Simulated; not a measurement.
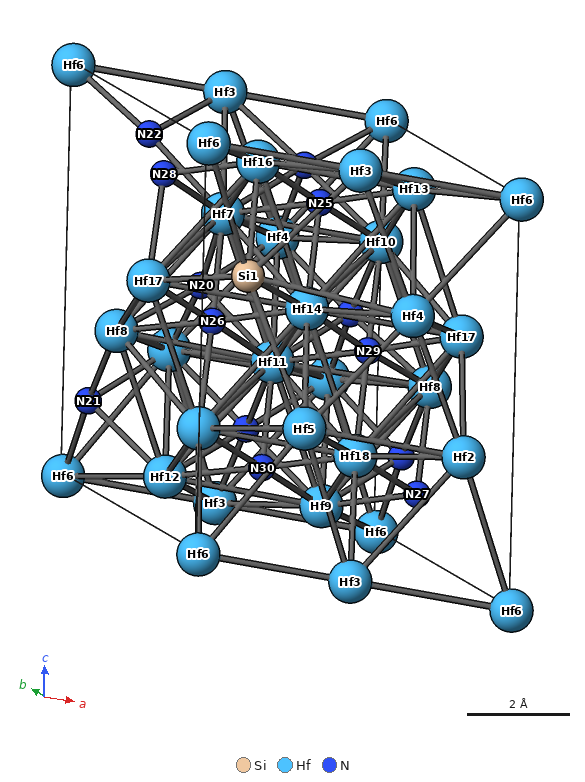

**Figure 1.** The structure as given in the input (ball-and-stick view of the cell of the calculation, seen slightly off an axis; atoms are numbered from 1 in the order of the input). An atom can appear more than once, as a periodic image.

# Single-point calculation, with input and output: Hf17SiN12 (charge +1) (part 1 of 2)

- system: Hf17SiN12 (defect cell, 30 atoms in the cell, total charge +1)
- method: DFT PBE, scalar-relativistic, plane waves, PAW, spin-polarised

The structure derives from a Materials Project entry. Figures and captions count atoms from 1; the log counts them from 0 in places.

## Output
```
Engine: dft, aarch64-unknown-linux-gnu
Pseudopotentials: kind: paw
Pseudopotential: Si, paw, valence charge 4, recommended cutoff 420 eV (normal), Si.paw
Pseudopotential: Hf, paw, valence charge 26, recommended cutoff 420 eV (normal), Hf.paw
Pseudopotential: N, paw, valence charge 5, recommended cutoff 420 eV (normal), N.paw
Functional definition: PBE
  parameter kappa = 0.804
  parameter beta = 0.06672455060314922
  exchange = pbe_x(kappa = kappa, mu = beta*pi^2/3)
  correlation = pbe_c(beta = beta)
Crystal: 30 atoms, lattice volume = 420.665 Å³
Basis set: ecut = 420 eV, 8217 PW (Γ), exchange–correlation on 90×120×120 points (8 copies of the dense FFT grid, shifted against one another)
Bands: 304, of which v1, the nominal top of the filled ones, is band 253 counted from 1 (252 counted from 0)
Symmetry: 1 space group operations
Space group: P1 (ITA 1), of the structure as read, at distance tolerance 7.5e-5 Å
Magnetic group: BNS 1.1 (UNI 1), of the structure as read, at distance tolerance 7.5e-5 Å
k-points: 8
Non-local potential: Si, projectors of the file, l = 0: 2, l = 1: 2, l = 2: 2
Non-local potential: Hf, projectors of the file, l = 0: 3, l = 1: 2, l = 2: 2, l = 3: 3
Non-local potential: N, projectors of the file, l = 0: 2, l = 1: 2, l = 2: 1
PAW form: soft (Blöchl's): semilocal exchange-correlation on the pseudo side does not see the compensation charge
PAW one-centre angular grid: Si, 110 points (default); XC on 64 Gauss nodes
PAW one-centre angular grid: Hf, 590 points (default); XC on 64 Gauss nodes
PAW one-centre angular grid: N, 110 points (default); XC on 64 Gauss nodes
Initial density: superposition of atomic densities (chi_scale 0.1, normalization cell, long waves kept (reshape's long-wave potential 0.89 eV rms))
Starting moments: Σ|m| = 0.8 μB on 4 of 30 sites
Initial wavefunctions: pseudopotential atomic-orbital guess
Functional: x = pbe(κ = 0.804, μ = 0.2195149727645171), c = pbe(β = 0.06672455060314922)
SCF iter   1: F=—  HF=-272584.646545 eV  |F-HF|=—  |Δ(HF+E_count)|=         —  Δρ=4.29e-2 (↑4.29e-2 ↓3.99e-2)  dr2=2.18e2  dr2_m=4.97e-2  M=0.054 μB ∫|m|=0.143 μB  β_m=0.30  ethr=3.10e-3  ⟨swp⟩=5.3  Hψ=14190  notcnv=0  defer=325
Mixer restart at iter 1: flushing history
preconditioner: auto → Kerker (q_TF=auto, 2.813 Å⁻¹)  [metal: Δε(μ)=0.008 eV  Ē_g=17.595 eV  σ=0.050 eV  W_gap=0.09  n_scr=158 (ndim 8)  ℏωp=39.3 eV  f_vac=0.000  D(μ)=10.24/eV (n_scr^D=68)]
spin=Collinear: Kerker preconditioning applied to the charge; magnetization (m = ρ↑ − ρ↓) channel mixes plain (no charge-response kernel on spin).
SCF iter   2: F=—  HF=-272574.961769 eV  |F-HF|=—  |Δ(HF+E_count)|=    9.68e0  Δρ=3.03e-2 (↑3.03e-2 ↓2.88e-2)  dr2=1.34e2  dr2_m=2.78e-2  M=0.061 μB ∫|m|=0.111 μB  β_m=0.65  ethr=3.10e-3  ⟨swp⟩=2.0  Hψ=5696  notcnv=0  defer=714
SCF iter   3: F=—  HF=-272567.003511 eV  |F-HF|=—  |Δ(HF+E_count)|=    7.96e0  Δρ=1.03e-2 (↑1.03e-2 ↓1.03e-2)  dr2=5.83e0  dr2_m=8.00e-5  M=0.015 μB ∫|m|=0.024 μB  β_m=0.61  ethr=3.10e-3  ⟨swp⟩=3.1  Hψ=7826  notcnv=0  defer=714
SCF iter   4: F=—  HF=-272566.175862 eV  |F-HF|=—  |Δ(HF+E_count)|=   8.28e-1  Δρ=6.78e-3 (↑6.78e-3 ↓6.70e-3)  dr2=1.54e0  dr2_m=9.23e-5  M=0.011 μB ∫|m|=0.017 μB  β_m=0.63  ethr=1.15e-3  ⟨swp⟩=2.9  Hψ=8502  notcnv=0  defer=706
SCF iter   5: F=—  HF=-272565.907812 eV  |F-HF|=—  |Δ(HF+E_count)|=   2.68e-1  Δρ=3.25e-3 (↑3.25e-3 ↓3.25e-3)  dr2=6.45e-1  dr2_m=3.11e-6  M=0.009 μB ∫|m|=0.011 μB  β_m=0.71  ethr=3.05e-4  ⟨swp⟩=2.0  Hψ=7594  notcnv=0  defer=706
SCF iter   6: F=—  HF=-272565.795767 eV  |F-HF|=—  |Δ(HF+E_count)|=   1.12e-1  Δρ=1.63e-3 (↑1.63e-3 ↓1.63e-3)  dr2=1.30e-1  dr2_m=7.94e-7  M=0.005 μB ∫|m|=0.007 μB  β_m=0.66  ethr=1.28e-4  ⟨swp⟩=2.0  Hψ=5838  notcnv=0  defer=706
SCF iter   7: F=—  HF=-272565.772233 eV  |F-HF|=—  |Δ(HF+E_count)|=   2.35e-2  Δρ=6.43e-4 (↑6.31e-4 ↓6.43e-4)  dr2=1.04e-2  dr2_m=2.98e-6  M=0.004 μB ∫|m|=0.006 μB  β_m=0.74  ethr=2.57e-5  ⟨swp⟩=2.0  Hψ=8154  notcnv=0  defer=706
SCF iter   8: F=—  HF=-272565.776382 eV  |F-HF|=—  |Δ(HF+E_count)|=   4.15e-3  Δρ=3.43e-4 (↑3.40e-4 ↓3.43e-4)  dr2=3.80e-3  dr2_m=3.76e-7  M=0.004 μB ∫|m|=0.004 μB  β_m=0.71  ethr=2.06e-6  ⟨swp⟩=2.0  Hψ=9059  notcnv=0  defer=706
SCF iter   9: F=—  HF=-272565.775189 eV  |F-HF|=—  |Δ(HF+E_count)|=   1.19e-3  Δρ=1.77e-4 (↑1.77e-4 ↓1.77e-4)  dr2=1.96e-3  dr2_m=1.43e-8  M=0.003 μB ∫|m|=0.003 μB  β_m=0.73  ethr=7.52e-7  ⟨swp⟩=2.1  Hψ=8938  notcnv=0  defer=706
SCF iter  10: F=—  HF=-272565.775027 eV  |F-HF|=—  |Δ(HF+E_count)|=   1.62e-4  Δρ=9.07e-5 (↑9.03e-5 ↓9.07e-5)  dr2=5.98e-4  dr2_m=2.63e-8  M=0.003 μB ∫|m|=0.003 μB  β_m=0.81  ethr=3.87e-7  ⟨swp⟩=2.1  Hψ=8926  notcnv=0  defer=706
SCF iter  11: F=—  HF=-272565.775012 eV  |F-HF|=—  |Δ(HF+E_count)|=   1.48e-5  Δρ=4.46e-5 (↑4.46e-5 ↓4.40e-5)  dr2=8.86e-5  dr2_m=3.77e-9  M=0.002 μB ∫|m|=0.002 μB  β_m=0.84  ethr=1.18e-7  ⟨swp⟩=2.0  Hψ=4924  notcnv=0  defer=706
SCF iter  12: F=—  HF=-272565.775023 eV  |F-HF|=—  |Δ(HF+E_count)|=   1.06e-5  Δρ=1.98e-5 (↑1.98e-5 ↓1.96e-5)  dr2=1.45e-5  dr2_m=1.77e-9  M=0.002 μB ∫|m|=0.002 μB  β_m=0.83  ethr=1.75e-8  ⟨swp⟩=2.0  Hψ=7779  notcnv=0  defer=706
SCF iter  13: F=—  HF=-272565.775022 eV  |F-HF|=—  |Δ(HF+E_count)|=   4.37e-7  Δρ=1.32e-5 (↑1.32e-5 ↓1.31e-5)  dr2=4.72e-6  dr2_m=1.27e-9  M=0.001 μB ∫|m|=0.002 μB  β_m=0.72  ethr=2.87e-9  ⟨swp⟩=2.0  Hψ=8830  notcnv=0  defer=706
SCF iter  14: F=—  HF=-272565.775020 eV  |F-HF|=—  |Δ(HF+E_count)|=   2.14e-6  Δρ=6.31e-6 (↑6.31e-6 ↓6.26e-6)  dr2=1.60e-6  dr2_m=8.74e-10  M=0.001 μB ∫|m|=0.001 μB  β_m=0.74  ethr=9.34e-10  ⟨swp⟩=2.0  Hψ=8782  notcnv=0  defer=706
SCF iter  15: F=—  HF=-272565.775020 eV  |F-HF|=—  |Δ(HF+E_count)|=   2.56e-7  Δρ=2.62e-6 (↑2.55e-6 ↓2.62e-6)  dr2=3.65e-7  dr2_m=5.42e-10  M=0.001 μB ∫|m|=0.001 μB  β_m=0.69  ethr=3.17e-10  ⟨swp⟩=2.0  Hψ=7677  notcnv=0  defer=706
SCF iter  16: F=—  HF=-272565.775020 eV  |F-HF|=—  |Δ(HF+E_count)|=   1.79e-8  Δρ=1.81e-6 (↑1.72e-6 ↓1.81e-6)  dr2=1.96e-7  dr2_m=3.98e-10  M=0.001 μB ∫|m|=0.001 μB  β_m=0.82  ethr=7.23e-11  ⟨swp⟩=2.1  Hψ=7505  notcnv=0  defer=706
SCF iter  17: F=-272565.775020 eV  HF=-272565.775020 eV  |F-HF|=4.13e-8  |Δ(HF+E_count)|=   1.79e-8  Δρ=9.78e-7 (↑9.22e-7 ↓9.78e-7)  dr2=4.08e-8  dr2_m=2.51e-10  M=0.001 μB ∫|m|=0.001 μB  ethr=1.98e-11  ⟨swp⟩=10.9  Hψ=27609  notcnv=0
SCF 1 converged in 17 iterations: F = -272565.775020 eV  dr2 = 4.08e-8
  greatest PAW one-centre occupation: 0.998 electrons in one spin orbital (limit 2), on the Hf atom at site 14 (counted from 0), in its partial waves of l = 0
```

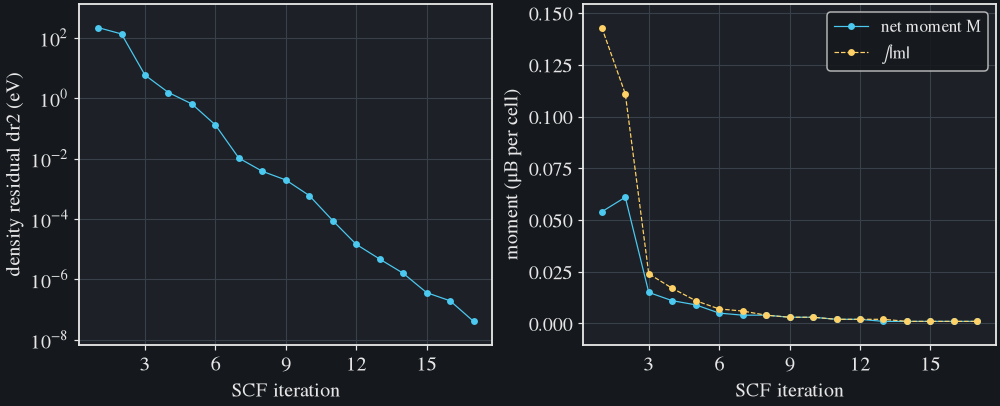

**Figure 2.** Convergence of the self-consistent field: density residual dr2 and magnetic moment against the SCF iteration. The residual falls at every step. The net moment stays at 0.0 μB per cell, and ∫|m| falls to zero.

```
WARN: the starting moments were not kept: the SCF closed with an absolute magnetisation of 7.0e-4 μB, where they sum to 0.8 μB in size (4 sites). That is at most 0.1 of that sum. Measured as dr2_m measures the in/out step, that magnetisation stands 6.2e-9 eV from none, at or under the dr2_threshold of 1.0e-7 eV: it is no larger than a step whose dr2_m would equal this threshold. The system may hold no moment; this SCF shows only that its start led to no more than that. To try another start: raise the starting moments (crystal.atoms[].spin, magnetization.per_species, magnetization.initial_magnetization, or on a non-collinear deck that types none of these the spinor_matrix: blocks that start its atoms; where the total moment is fixed, keep their sum and leave initial_magnetization as it is; typed ones take the place of any that the run laid by itself, positive ones on a crystal's lanthanoids without a Hubbard term where scf.initial_density.shell_occupations: [] is typed) or, if the notice of its spin-set hold's release reads "site moments contracting" or "site moments show no strong build", lengthen the hold (scf.mixing.spin_hold: { on: { confirm: 4 } }). Each may lead to a state that holds a moment. A second SCF, from the converged charge density, with the starting moments and any scf.initial_density.shell_occupations laid on it anew, would have followed, and was not run: the deck does not ask for one (magnetization.retry_lost_moments is false, the default). To let it run, set magnetization.retry_lost_moments: true and run the deck again, where that key's refused combinations let it; where memory then withholds it, that run's warning says so.
SCF converged after 17 iterations
Magnetization: 0.0007 μB (252.5003 up, 252.4997 down)
Absolute magnetization: 0.0007 μB (∫|ρ↑−ρ↓|, with the PAW one-centre terms)
Spin contamination: 0.0000 ħ² per cell (⟨S²⟩ above its minimum at these occupations)
Per-site moments (μB) at R_I (Å): [(-1.5766941401931271e-6, 1.0962591946032685), (1.5869756008617664e-5, 0.9072715873064557), (1.4764610815194825e-5, 0.9011767640372237), (1.4504816759265803e-5, 0.9223007200553311), (2.332160452421725e-5, 0.9012956037965172), (1.4956136798040388e-5, 0.9059759406209449), (1.344685660951405e-6, 0.9139024835689408), (3.163346614630617e-6, 0.9307658593670614), (1.193528582744131e-6, 0.9369658391583241), (3.4290457643430197e-6, 0.9234806622887215), (4.458574004546058e-6, 0.917944435678405), (6.16558970125512e-6, 0.9147749045638389), (1.1147042011811044e-5, 0.90089325050688), (9.578808238347496e-6, 0.9028805028217857), (1.194932302048031e-5, 0.9058317772666391), (8.188012921089774e-6, 0.9052802007366952), (8.444517402854594e-6, 0.901259702525367), (1.928210633694729e-5, 0.9146220302985372), (3.190735317708712e-6, 0.9229813842452406), (4.5522480519055444e-6, 0.9012956037965172), (2.8515766125130845e-6, 0.91749068961151), (1.0338142349213098e-6, 0.9011767640372237), (2.656798519367923e-6, 0.9072715873064557), (4.573248539602862e-6, 0.9301362266289075), (4.290357461290403e-6, 0.90089325050688), (5.221264788704348e-6, 0.9028805028217857), (5.2024968316832115e-6, 0.9058317772666391), (2.3476732835844055e-6, 0.9052802007366952), (5.290615882294619e-6, 0.901259702525367), (5.2398718914301015e-6, 0.9139174716137879)]
Free energy (F): -272565.775020 eV
Harris-Foulkes:  -272565.775020 eV  (|F-HF|=4.13e-8)
Internal energy: -272565.744581 eV  (E = F + TS)
E sigma→0 (E₀):  -272565.759801 eV
Entropy (-TS):   -0.030439 eV (-1.015 meV/atom)
Fermi energy:    20.611170 eV
--- Per-component energies (eV) ---
  E_band       = 1590.325851
  E_kinetic    = 8791.710540
  E_local      = -89628.887456  (includes V_loc(G=0)·N_el)
  E_nonlocal   = -20580.030692
  E_hartree    = 42261.821102
  E_xc         = -5875.996982
  E_vxc        = -5489.917279  (∫ρ·V_xc dr)
  E_paw        = -119801.327234  (= ΣΔE_a)
  E_vpaw       = 23973.838295  (= ΣTr[D̂ρ^β])
  E_aug_tail   = 0.001120  (compensation charges beyond the density's cutoff)
  E_ewald      = -87733.034980
  E_smearing   = -0.030439  (= −TS)
  E_closure    = 0.000000  (closes the sum)
  E_deformation_potential = 28.362281  (in the stress; not in F)
  Σ components = -272565.775020   (vs F -272565.775020, Δ=0.00e0)
--- Forces (eV/Å), atoms counted from 1 ---
  atom   1  Si     0.01904477     0.05004653     0.10579907
  atom   2  Hf     0.03194399    -0.09289377     0.09829580
  atom   3  Hf    -0.02540728     0.03150460     0.06892092
  atom   4  Hf    -0.00335594    -0.02253900     0.09579839
  atom   5  Hf     0.06798115    -0.00916618     0.11200052
  atom   6  Hf    -0.00959080    -0.05638775     0.08696667
  atom   7  Hf     0.14490116     0.02616562     0.03539949
  atom   8  Hf     0.13322043     0.02910280     0.07762751
  atom   9  Hf    -0.00744133    -0.00822926     0.04750623
  atom  10  Hf    -0.03088721     0.00938632     0.01175085
  atom  11  Hf    -0.03250665    -0.02825439     0.03234524
  atom  12  Hf    -0.03618170    -0.00104305     0.05116109
  atom  13  Hf     0.01548997    -0.04511461    -0.08673178
  atom  14  Hf     0.02800001    -0.06286437    -0.06991021
  atom  15  Hf    -0.06101698    -0.01555425    -0.07889919
  atom  16  Hf    -0.00882478    -0.03428065    -0.03606798
  atom  17  Hf     0.06289432    -0.07879360    -0.12836978
  atom  18  Hf    -0.03409915    -0.01475594    -0.27437870
  atom  19  N     -0.01846943     0.01047260    -0.09514756
  atom  20  N     -0.12141948     0.04692206    -0.06241353
  atom  21  N     -0.04490659     0.00933149    -0.07795173
  atom  22  N     -0.01671547     0.00990259    -0.04934334
  atom  23  N      0.02512582     0.01413079    -0.05656969
  atom  24  N      0.05033507     0.06991308    -0.09229312
  atom  25  N     -0.07648915     0.03582791    -0.00194852
  atom  26  N     -0.05308620     0.02822217     0.03252352
  atom  27  N     -0.02065348     0.00876498     0.01000520
  atom  28  N     -0.03262561     0.04971952     0.08214525
  atom  29  N      0.00439291     0.02377275     0.08006011
  atom  30  N      0.05034899     0.01668656     0.08151704
  max |Σ_I F_I| component: 2.02e-4 eV/Å
--- Band table (eV; the first three rows and the last of 16) ---
  k-point 0 ↑: bands = ["-41.5664", "-41.4802", "-41.4410", "-41.4326", "-41.4190", "-41.2913", "-41.2781", "-41.2686", "-41.2600", "-41.2346", ... 94 levels left out ..., "8.6246", "8.6269", "8.6285", "8.6304", "8.6358", "8.6396", "8.6411", "8.6440", "8.6471", "8.6502", "8.6525", "8.7318", "8.7343", "8.7455", "8.7513", "8.7546", "8.7574", "8.7581", "8.7601", "8.7625", "8.7633", "8.7686", "8.7707", "8.7711", "8.7768", "8.7778", "8.7795", "8.7805", "8.7826",
      "8.7852", "8.7862", "8.7905", "8.7925", "8.7958", "8.7966", "8.8004", "8.8017", "8.8037", "8.8046", "8.8077", "8.8099", "8.8123", "8.8146", "8.8150", "8.8212", "8.8220", "8.8238", "8.8244", "8.8280", "8.8330", "8.8350", "8.8356", "8.8378", "8.8403", "8.8417", "8.8454", "8.8494", "8.8537", "8.8613", "8.8631", "8.8643", "8.8667", "8.8721", "8.8753", "8.8767", "8.8807", "8.8863", "8.9592", "8.9638",
      "8.9658", "8.9689", "8.9760", "8.9778", "8.9795", "8.9820", "8.9846", "8.9921", "8.9938", "8.9969", "8.9992", "9.0021", "9.0052", "9.0077", "9.0125", "9.0144", "9.0202", "9.0221", "9.0294", "9.0372", "9.0383", "9.0425", "9.0484", "9.0555", "9.0632", "9.0686", "12.3309", "13.3874", "13.5925", "13.7435", "13.9746", "14.0420", "14.4309", "14.6622", "14.7632", "14.9946", "15.0626", "15.0999", "15.1637", "15.2483",
      "15.3388", "15.4232", "15.4683", "15.7205", "15.7456", "15.8555", "15.8952", "16.0011", "16.0847", "16.1630", "16.2209", "16.2396", "16.2706", "16.3422", "16.4327", "16.5406", "16.5812", "16.6155", "16.6706", "16.7819", "16.8781", "17.0346", "17.1895", "17.9177", "18.2658", "18.5764", "18.7672", "18.8363", "18.9137", "19.2146", "19.2593", "19.4072", "19.5881", "20.0086", "20.1561", "20.3339", "20.3531", "20.5560", "20.6198", "20.9232",
      "21.0379", "21.1381", "21.4016", "21.4234", "21.5663", "21.7389", "22.0169", "22.2658", "22.2921", "22.5333", "22.8058", "22.8557", "23.0750", "23.1128", "23.2250", "23.3155", "23.3320", "23.4690", "23.5138", "23.6293", "23.6832", "23.7750", "23.8398", "23.8733", "24.0143", "24.1391", "24.4103", "24.4789", "24.5080", "24.6673", "24.6919", "24.8174", "24.9103", "24.9668", "25.0605", "25.1502", "25.1882", "25.2249", "25.3208", "25.3850",
      "25.4651", "25.4887", "25.5998", "25.6258", "25.6949", "25.7514", "25.7828", "25.8479", "25.9685", "26.0328", "26.1554"]
```

Cost: the run behind this (30 atoms in its input) took 5.4 min on 4 threads of Arm Neoverse N1, with a peak memory of 3.3 GiB. The command was `dft run input.yaml --threads 4 --pin off --max-ram 10240MiB --backend cpu --events-out ev --progress --plain --runs-dir out`. The host was shared, so the time is rough. The program was a development build.
